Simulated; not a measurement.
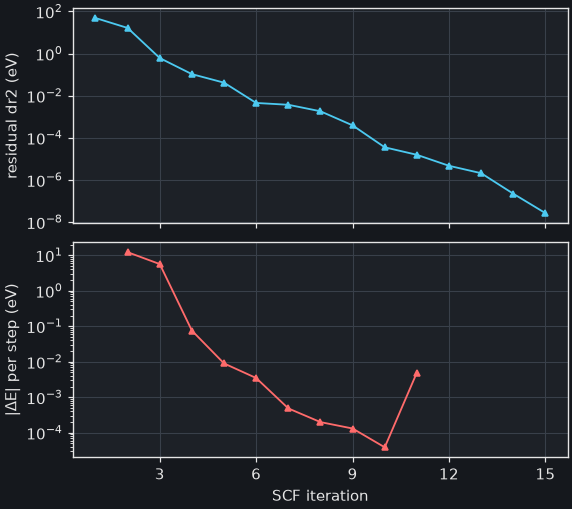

The plot shows the SCF iterations of a calculation: density residual dr2, step-to-step change of the Harris–Foulkes energy. Energy differences below 3 × 10⁻⁶ eV aren't drawn. The starting density is a sum of atomic densities corrected by a trained network.

BN (12 atoms in the cell), run with an electronic-structure code.

```
crystal:
  lattice:
    - [-2.5410113134, 0.0, 0.0]
    - [-1.2705056567, -2.2005803487, 0.0]
    - [0.0, 0.0, 13.6098865131]
  atoms:
    - { symbol: B, position: [0.6666666667, 0.6666666667, 0.0578561724] }
    - { symbol: B, position: [0.6666666667, 0.6666666667, 0.3666975062] }
    - { symbol: B, position: [0.6666666667, 0.6666666667, 0.6755388401] }
    - { symbol: B, position: [0.3333333333, 0.3333333333, 0.829959507] }
    - { symbol: B, position: [0.3333333333, 0.3333333333, 0.2122768393] }
    - { symbol: B, position: [0.3333333333, 0.3333333333, 0.5211181731] }
    - { symbol: "N", position: [0.6666666667, 0.6666666667, 0.8687295975] }
    - { symbol: "N", position: [0.6666666667, 0.6666666667, 0.2510469298] }
    - { symbol: "N", position: [0.6666666667, 0.6666666667, 0.5598882636] }
    - { symbol: "N", position: [0.3333333333, 0.3333333333, 0.7143089306] }
    - { symbol: "N", position: [0.3333333333, 0.3333333333, 0.0966262628] }
    - { symbol: "N", position: [0.3333333333, 0.3333333333, 0.4054675967] }
basis:
  ecutwfc: "120 eV"
kpoints:
  mp_grid: { grid: [10, 10, 2] }
hamiltonian:
  xc: pbesol
scf:
  occupations: { method: gaussian, width: 0.05 }
  max_iter: 50
output:
  forces: true
  eigenvalues: true
  stress: true
```

Command:
```bash
dft run input.yaml --threads 2 --pin off --max-ram 5120MiB --backend cpu --events-out ev --progress --plain --runs-dir out
```

Did the calculation converge?

It converged, after 15 iterations. The residual falls at every step.

Is anything amiss with this input?

The input holds a fault (a cutoff far too low). The SCF closed all the same, which doesn't make the results meaningful for the real system.
